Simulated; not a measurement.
# Atoms in Ba₂NCl

Ba₂NCl (space group R3̄m, No. 166), a = 4.124 Å and c = 22.980 Å. This is the relaxed structure, by PBE.

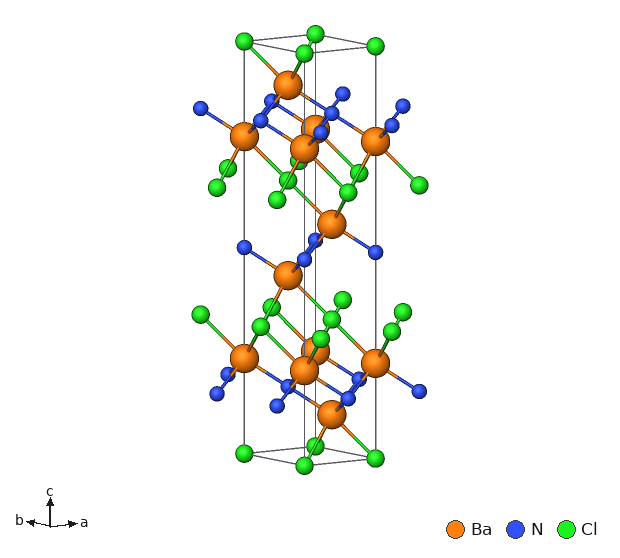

Thin lines mark the conventional cell. Atoms beyond the cell are drawn where they complete the neighbours of those inside.

Each Ba has three N and three Cl neighbours, three at 2.80 Å and three at 3.35 Å. Each N is bound to six Ba. Each Cl is bound to six Ba. Taken together, the bonds run through the whole crystal in three dimensions.

With 3 formula units in a cell of 338.4 Å³ the density is 4.77 g/cm³. Whether Ba₂NCl takes this structure at room conditions isn't tested here.

Measured cost: 33 s on 1 thread of Intel Xeon Platinum 8488C (Sapphire Rapids), shared host (cell relaxation, PBE, Ba2NCl, 4 atoms, k-mesh 8×8×8, cutoff 420 eV).
